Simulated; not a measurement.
# Charge states of H_i in BeH₂

An H interstitial, placed in a void with 6 neighbours (H_i) in BeH₂ (Ibam), in a supercell of 72 atoms, by PBEsol. Zero on the horizontal axis is the valence edge.

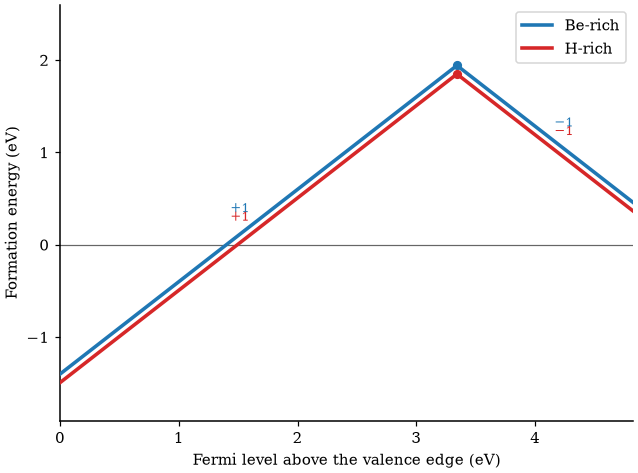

As the Fermi level rises through the gap, the lowest state goes +1 → −1. The transition level is ε(+1/−1) = 3.34 eV, counted from the valence edge. 0 is never the lowest state: the defect goes from +1 straight to −1, which is called negative-U behaviour. Going from Be-rich to H-rich conditions lowers all formation energies by 0.09 eV and leaves the transition levels where they are. Under Be-rich and H-rich conditions the energy falls below zero for some positions of the Fermi level, where the crystal would take up the defect by itself. Each limit is set by that element alone; where another compound of these elements is stable, the true range is narrower. Charge states from +1 to −1 were run. Only this site was run; in some charge states another one may be lower. The corrections for finite cell size reach 0.38 eV. PBEsol gives a gap of 4.83 eV, probably less than the measured one, and it can misplace deep levels by an eV or more. The host's structure is taken as given; whether BeH₂ has it at room conditions isn't tested.

Values given without a source come from calculations.

Wall times in the study that this comes from, which may hold more runs than are used here, all on 4 threads of Arm Neoverse V1, shared host:

| run | level | formula | atoms | charge | k-mesh | cutoff | runs | wall time |
| --- | --- | --- | --- | --- | --- | --- | --- | --- |
| relaxation of atoms | PBEsol | Be24H49 | 73 | -1 | 1×1×1 | 420 eV | 1 | 30 s |
| relaxation of atoms | PBEsol, spin-polarised | Be24H49 | 73 | 0 | 1×1×1 | 420 eV | 1 | 59 s |
| relaxation of atoms | PBEsol | Be24H49 | 73 | +1 | 1×1×1 | 420 eV | 1 | 62 s |
| relaxation of atoms | PBEsol | BeH2 | 72 | 0 | 1×1×1 | 420 eV | 1 | 6.2 s |
| SCF and bands | PBEsol | BeH2 | 18 | 0 | 8×8×8 | 420 eV | 2 | 31 to 33 s each |
| SCF, from a saved state | PBEsol | Be24H49 | 73 | -1 | 2×2×2 | 420 eV | 1 | 17 s |
| SCF, from a saved state | PBEsol, spin-polarised | Be24H49 | 73 | 0 | 2×2×2 | 420 eV | 2 | 37 s each |
| SCF and fields at the nuclei, from a saved state | PBEsol, spin-polarised | Be24H49 | 73 | 0 | 2×2×2 | 420 eV | 1 | 39 s |
| SCF, from a saved state | PBEsol | Be24H49 | 73 | +1 | 2×2×2 | 420 eV | 1 | 18 s |
| SCF | PBEsol | BeH2 | 72 | 0 | 2×2×2 | 420 eV | 1 | 12 s |
| place-levels (post-processing) | PBEsol | Be24H49 | 73 | 0 | – | – | 1 | 0.44 s |

Each time is that of one step. Some steps read the files of earlier runs, which need not all be listed here.
